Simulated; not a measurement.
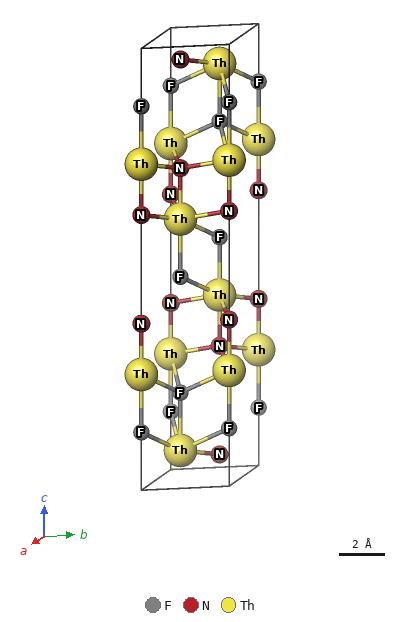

Fig. 1: The structure as given in the input (ball-and-stick view of the cell 3 times as large as that of the calculation, set on its symmetry axes, seen slightly off an axis).

ThNF: single-point calculation

ThNF (R-3m, 6 atoms in the cell), computed with DFT, revPBE, plane waves, PAW, no spin polarisation.

The structure derives from a Materials Project entry.

Input:
```yaml
crystal:
  lattice:
    - [2.007353962654, 1.158946350697, 6.833433020555]
    - [-2.007353962654, 1.158946350697, 6.833433020555]
    - [-1.234892092062e-34, -2.317892701394, 6.833433020555]
  atoms:
    - { symbol: F, position: [0.1310964592734, 0.1310964592734, 0.1310964592734] }
    - { symbol: F, position: [0.8689035407266, 0.8689035407266, 0.8689035407266] }
    - { symbol: "N", position: [0.6229832039922, 0.6229832039922, 0.6229832039922] }
    - { symbol: "N", position: [0.3770167960078, 0.3770167960078, 0.3770167960078] }
    - { symbol: Th, position: [0.7380218415945, 0.7380218415945, 0.7380218415945] }
    - { symbol: Th, position: [0.2619781584055, 0.2619781584055, 0.2619781584055] }
basis:
  ecutwfc: 420
  ecutrho_ratio: 4
kpoints:
  mp_grid: { grid: [2, 2, 2] }
hamiltonian:
  xc: revpbe
scf:
  occupations: { method: gaussian, width: 0.05 }
output:
  forces: true
  stress: true
  write_density: true
  write_potential: true
  elf: true
  volumetric_format: npy
```

Launch command:
```bash
dft run input.yaml --threads 8 --pin off --max-ram 12288MiB --backend cpu --events-out ev --progress --plain --runs-dir out
```

What the program printed:
```
basis.fft_grid_basis auto: the FFT boxes are laid along the combinations [[1, -1, 0], [0, 1, 0], [0, -1, 1]] of the cell's own vectors, 4.015, 7.216 and 4.015 Å long. The dense box has 27×50×27 points. Along the cell's own vectors, as sized, it would have 50×50×50, 3.43 times as many. Of the 12 symmetry operations that the crystal satisfies within crystal.symmetry.tolerance (time reversal apart; of a slab, those that keep its plane) the dense box along the cell's own vectors carries 12, and the one as laid loses 8 of those. basis.fft_grid_basis: typed keeps the cell's own vectors: state it where this run's energies or levels are differenced outside the engine with another run's, or held beside a run that keeps those vectors. Those combinations have planes normal to reciprocal vector 3, as the cell's own vectors have. Each planar average written beside output.write_density, output.write_potential has a row for each plane of the box: 27. The volumetric files lie along those combinations, not along the cell's own vectors: a cube or XSF file states them, and fields.json those of NumPy files.
Engine: dft, aarch64-unknown-linux-gnu
Pseudopotentials: kind: paw
Pseudopotential: F, paw, valence charge 7, recommended cutoff 420 eV (normal), F.paw
Pseudopotential: N, paw, valence charge 5, recommended cutoff 420 eV (normal), N.paw
Pseudopotential: Th, paw, valence charge 12, recommended cutoff 420 eV (normal), Th.paw
Functional definition: revPBE
  parameter kappa = 1.245
  parameter beta = 0.06672455060314922
  exchange = pbe_x(kappa = kappa, mu = beta*pi^2/3)
  correlation = pbe_c(beta = beta)
Crystal: 6 atoms, lattice volume = 95.384 Å³
Basis set: ecut = 420 eV, 1883 PW (Γ), FFT grids on a1−a2, a2, −a2+a3, exchange–correlation on 54×100×54 points (8 copies of the dense FFT grid, shifted against one another)
Bands: 30, of which v1, the nominal top of the filled ones, is band 24 counted from 1 (23 counted from 0)
Symmetry: 12 space group operations
Space group: R-3m (ITA 166), of the structure as read, at distance tolerance 4.6e-5 Å
k-points: 4 of 8
Non-local potential: F, projectors of the file, l = 0: 2, l = 1: 2, l = 2: 1
Non-local potential: N, projectors of the file, l = 0: 2, l = 1: 2, l = 2: 1
Non-local potential: Th, projectors of the file, l = 0: 3, l = 1: 2, l = 2: 2, l = 3: 3
PAW form: soft (Blöchl's): semilocal exchange-correlation on the pseudo side does not see the compensation charge
PAW frozen core: F, regenerated for the run's functional, and the local potential with it (the file was generated under x = pbe(κ = 0.804, μ = 0.2195149727645171), c = pbe(β = 0.06672455060314922))
PAW frozen core: N, regenerated for the run's functional, and the local potential with it (the file was generated under x = pbe(κ = 0.804, μ = 0.2195149727645171), c = pbe(β = 0.06672455060314922))
PAW frozen core: Th, regenerated for the run's functional, and the local potential with it (the file was generated under x = pbe(κ = 0.804, μ = 0.2195149727645171), c = pbe(β = 0.06672455060314922))
PAW one-centre angular grid: F, 110 points (default); XC on 64 Gauss nodes
PAW one-centre angular grid: N, 110 points (default); XC on 64 Gauss nodes
PAW one-centre angular grid: Th, 590 points (default); XC on 64 Gauss nodes
Initial density: superposition of atomic densities (neutral atoms: chi_scale 0, normalization atom), corrected by the library's trained network
Initial wavefunctions: pseudopotential atomic-orbital guess
Functional: x = revpbe(κ = 1.245, μ = 0.2195149727645171), c = pbe(β = 0.06672455060314922)
SCF iter   1: F=—  HF=-28893.881354 eV  |F-HF|=—  |Δ(HF+E_count)|=         —  Δρ=6.39e-3  dr2=4.35e-2  ethr=1.77e-3  ⟨swp⟩=5.8  Hψ=539  notcnv=0
preconditioner: auto → Resta (q_TF=auto, 2.433 Å⁻¹)  ε∞=4.6  [insulator: Δε(μ)=3.140 eV  Ē_g=13.219 eV  σ=0.050 eV  W_gap=1.00  n_scr=28 (ndim 8)  ℏωp=25.2 eV  f_vac=0.035  D(μ)=0.00/eV (n_scr^D=0)  ε∞_Penn≈4.6]
SCF iter   2: F=—  HF=-28893.879104 eV  |F-HF|=—  |Δ(HF+E_count)|=   2.25e-3  Δρ=3.36e-3  dr2=1.04e-2  ethr=9.06e-5  ⟨swp⟩=2.2  Hψ=226  notcnv=0  defer=6
SCF iter   3: F=—  HF=-28893.880176 eV  |F-HF|=—  |Δ(HF+E_count)|=   1.07e-3  Δρ=1.63e-3  dr2=3.70e-3  ethr=2.17e-5  ⟨swp⟩=2.5  Hψ=158  notcnv=0  defer=6
SCF iter   4: F=—  HF=-28893.880984 eV  |F-HF|=—  |Δ(HF+E_count)|=   8.08e-4  Δρ=4.38e-4  dr2=2.63e-4  ethr=7.72e-6  ⟨swp⟩=2.5  Hψ=190  notcnv=0  defer=6
SCF iter   5: F=—  HF=-28893.881382 eV  |F-HF|=—  |Δ(HF+E_count)|=   3.98e-4  Δρ=3.95e-4  dr2=9.56e-5  ethr=5.48e-7  ⟨swp⟩=2.0  Hψ=199  notcnv=0  defer=6
SCF iter   6: F=—  HF=-28893.881434 eV  |F-HF|=—  |Δ(HF+E_count)|=   5.22e-5  Δρ=9.09e-5  dr2=6.09e-6  ethr=1.99e-7  ⟨swp⟩=2.0  Hψ=203  notcnv=0  defer=7
SCF iter   7: F=—  HF=-28893.881450 eV  |F-HF|=—  |Δ(HF+E_count)|=   1.63e-5  Δρ=1.73e-5  dr2=3.69e-7  ethr=1.27e-8  ⟨swp⟩=2.2  Hψ=198  notcnv=0  defer=7
SCF iter   8: F=-28893.881452 eV  HF=-28893.881452 eV  |F-HF|=7.56e-8  |Δ(HF+E_count)|=   1.57e-6  Δρ=4.51e-6  dr2=2.34e-8  ethr=2.08e-10  ⟨swp⟩=17.5  Hψ=1058  notcnv=0
SCF 1 converged in 8 iterations: F = -28893.881452 eV  dr2 = 2.34e-8
  greatest PAW one-centre occupation: 0.978 electrons in one spin orbital (limit 2), on the Th atom at site 5 (counted from 0), in its partial waves of l = 0
```

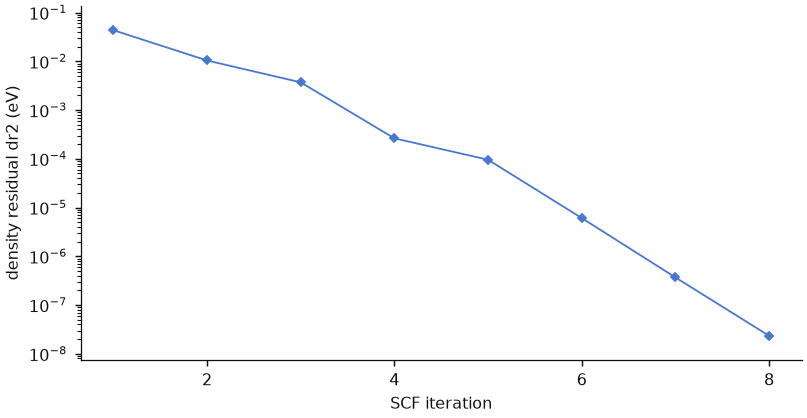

Fig. 2: Convergence of the self-consistent field: density residual dr2 against the SCF iteration. The residual falls at every step.

```
SCF converged after 8 iterations
Free energy (F): -28893.881452 eV
Harris-Foulkes:  -28893.881452 eV  (|F-HF|=7.56e-8)
Internal energy: -28893.881452 eV  (E = F + TS)
E sigma→0 (E₀):  -28893.881452 eV
Fermi energy:    12.876954 eV
--- Per-component energies (eV) ---
  E_band       = 0.950031
  E_kinetic    = 1134.611699
  E_local      = -2205.116459  (includes V_loc(G=0)·N_el)
  E_nonlocal   = 553.948617
  E_hartree    = 748.043842
  E_xc         = -1063.021576
  E_vxc        = -717.063883  (∫ρ·V_xc dr)
  E_paw        = -24782.510888  (= ΣΔE_a)
  E_vpaw       = -261.520059  (= ΣTr[D̂ρ^β])
  E_aug_tail   = 0.004330  (compensation charges beyond the density's cutoff)
  E_ewald      = -3279.726390
  E_core_change = -0.114625  (= ΣΔE_core)
  E_smearing   = -0.000000  (= −TS)
  E_closure    = 0.000000  (closes the sum)
  Σ components = -28893.881452   (vs F -28893.881452, Δ=0.00e0)
--- Forces (eV/Å), atoms counted from 1 ---
  atom   1  F      0.00000000    -0.00000000     0.01605174
  atom   2  F     -0.00000000     0.00000000    -0.01605174
  atom   3  N      0.00000000     0.00000000     0.24079801
  atom   4  N     -0.00000000    -0.00000000    -0.24079801
  atom   5  Th    -0.00000000    -0.00000000    -0.05884311
  atom   6  Th     0.00000000     0.00000000     0.05884311
  max |Σ_I F_I| component: 6.25e-17 eV/Å
--- Stress (GPa, compression-positive) ---
        5.548111       0.000000      -0.000000
        0.000000       5.548111       0.000000
       -0.000000       0.000000       1.692549
  P = ⅓ Tr σ = 4.2629 GPa (42.629 kbar)
--- Band table (eV) ---
  k-point 0: bands = ["-25.9901", "-25.8905", "-12.3567", "-11.8805", "-5.1660", "-3.9361", "-3.9361", "-3.6951", "-3.6873", "-3.6873", "-0.3388", "0.7489", "5.5768", "5.8160", "5.8160", "6.5184", "6.5184", "6.6313", "9.8383", "9.8383", "9.8823", "9.8823", "10.1946", "11.0445", "14.4323", "15.8259", "15.8259", "15.8520", "15.8636", "16.0533"]
  k-point 1: bands = ["-25.8989", "-25.8736", "-12.2580", "-12.1085", "-5.5608", "-5.5242", "-4.2164", "-4.0513", "-3.9515", "-3.6498", "1.1671", "1.5186", "5.8992", "6.0401", "6.1822", "6.6650", "6.8655", "6.9755", "9.3564", "9.9613", "10.3628", "10.9301", "11.2673", "11.3207", "14.7147", "15.4912", "15.4953", "15.8805", "15.9709", "15.9902"]
  k-point 2: bands = ["-25.9028", "-25.8697", "-12.2639", "-12.1109", "-5.4342", "-5.4049", "-4.2632", "-4.1877", "-3.8986", "-3.8713", "1.2644", "1.6727", "5.5560", "5.9422", "6.1001", "6.8489", "6.8680", "7.0408", "9.5098", "10.1753", "10.4331", "10.7947", "11.1881", "11.3183", "14.7501", "15.4249", "15.4703", "15.8094", "15.9324", "16.0196"]
  k-point 3: bands = ["-25.9784", "-25.9026", "-12.3482", "-11.8807", "-5.3031", "-3.9050", "-3.9050", "-3.7216", "-3.7216", "-3.4853", "-0.3818", "0.6071", "5.8254", "5.9186", "5.9186", "6.4448", "6.4448", "6.7553", "9.7972", "9.7972", "9.8475", "9.8475", "9.9092", "10.7069", "14.6961", "15.7698", "15.8306", "15.8306", "15.9408", "15.9408"]
```

File rho_z.tsv:
```
# z_ang	rho[e/angstrom^3]
# format = dft-planar-average/11
# lattice	2.007353963	1.158946351	6.833433021
# lattice	-2.007353963	1.158946351	6.833433021
# lattice	-0.000000000	-2.317892701	6.833433021
# sites	6
# site	9	-0.000000000	0.000000000	2.687516621
# site	9	-0.000000000	0.000000000	17.812782441
# site	7	-0.000000000	0.000000000	12.771341992
# site	7	-0.000000000	0.000000000	7.728957069
# site	90	-0.000000000	0.000000000	15.129668467
# site	90	-0.000000000	0.000000000	5.370630595
0.000000	4.321282e-1
0.267254	4.599059e-1
0.534507	5.220473e-1
0.801761	5.762334e-1
1.069014	5.928902e-1
1.336268	5.691598e-1
1.603521	5.254954e-1
1.870775	4.892048e-1
2.138028	4.732405e-1
2.405282	4.717364e-1
2.672536	4.747691e-1
2.939789	4.767944e-1
3.207043	4.748777e-1
3.474296	4.711424e-1
3.741550	4.711424e-1
4.008803	4.748777e-1
4.276057	4.767944e-1
4.543310	4.747691e-1
4.810564	4.717364e-1
5.077818	4.732405e-1
5.345071	4.892048e-1
5.612325	5.254954e-1
5.879578	5.691598e-1
6.146832	5.928902e-1
6.414085	5.762334e-1
6.681339	5.220473e-1
6.948592	4.599059e-1
```

File v_z.tsv:
```
# z_ang	v_es[eV]	v_tot[eV]
# format = dft-planar-average/11
# xc	revpbe
# density_cutoff_ev	1680
# datasets	F=:simpson_from_first_knot:soft:shift=129639	N=:simpson_from_first_knot:soft:shift=131900	Th=:simpson_from_first_knot:soft:shift=205846
# lattice	2.007353963	1.158946351	6.833433021
# lattice	-2.007353963	1.158946351	6.833433021
# lattice	-0.000000000	-2.317892701	6.833433021
# sites	6
# site	9	-0.000000000	0.000000000	2.687516621
# site	9	-0.000000000	0.000000000	17.812782441
# site	7	-0.000000000	0.000000000	12.771341992
# site	7	-0.000000000	0.000000000	7.728957069
# site	90	-0.000000000	0.000000000	15.129668467
# site	90	-0.000000000	0.000000000	5.370630595
0.000000	6.860912e0	-3.096970e0
0.267254	6.653830e0	-3.313952e0
0.534507	6.029063e0	-4.034951e0
0.801761	5.117571e0	-5.177754e0
1.069014	4.295488e0	-6.311023e0
1.336268	3.649074e0	-7.260600e0
1.603521	3.174493e0	-7.949016e0
1.870775	2.933815e0	-8.270365e0
2.138028	2.987042e0	-8.152376e0
2.405282	3.281788e0	-7.688482e0
2.672536	3.707054e0	-7.058314e0
2.939789	4.377320e0	-6.217743e0
3.207043	5.091273e0	-5.401229e0
3.474296	5.538324e0	-4.896307e0
3.741550	5.538324e0	-4.896307e0
4.008803	5.091273e0	-5.401229e0
4.276057	4.377320e0	-6.217743e0
4.543310	3.707054e0	-7.058314e0
4.810564	3.281788e0	-7.688482e0
5.077818	2.987042e0	-8.152376e0
5.345071	2.933815e0	-8.270365e0
5.612325	3.174493e0	-7.949016e0
5.879578	3.649074e0	-7.260600e0
6.146832	4.295488e0	-6.311023e0
6.414085	5.117571e0	-5.177754e0
6.681339	6.029063e0	-4.034951e0
6.948592	6.653830e0	-3.313952e0
```

Summary:

- outcome: converged
- space group (tolerance 0.01 Å): R-3m (166)
- electrons treated: 48
- free energy: −28893.8815 eV
- Fermi energy: 12.877 eV
- gap on the k-point mesh: 3.11 eV
- pressure: 4.26 GPa
- largest force (length of the vector): 0.241 eV/Å
- hardware: 8 threads of Arm Neoverse V1, 24 GiB of memory available, shared host
- wall time: 0.57 s (CPU time 2.3 s)
- peak memory: 0.37 GiB

Notes:

Settings chosen away from the usual ones: hamiltonian.xc = "revpbe", kpoints.mp_grid.grid = [2, 2, 2]. These settings are looser than, or depart from, a standard set-up, so the numbers are not reference values for this system. Spin–orbit coupling is left out, which matters for Th.
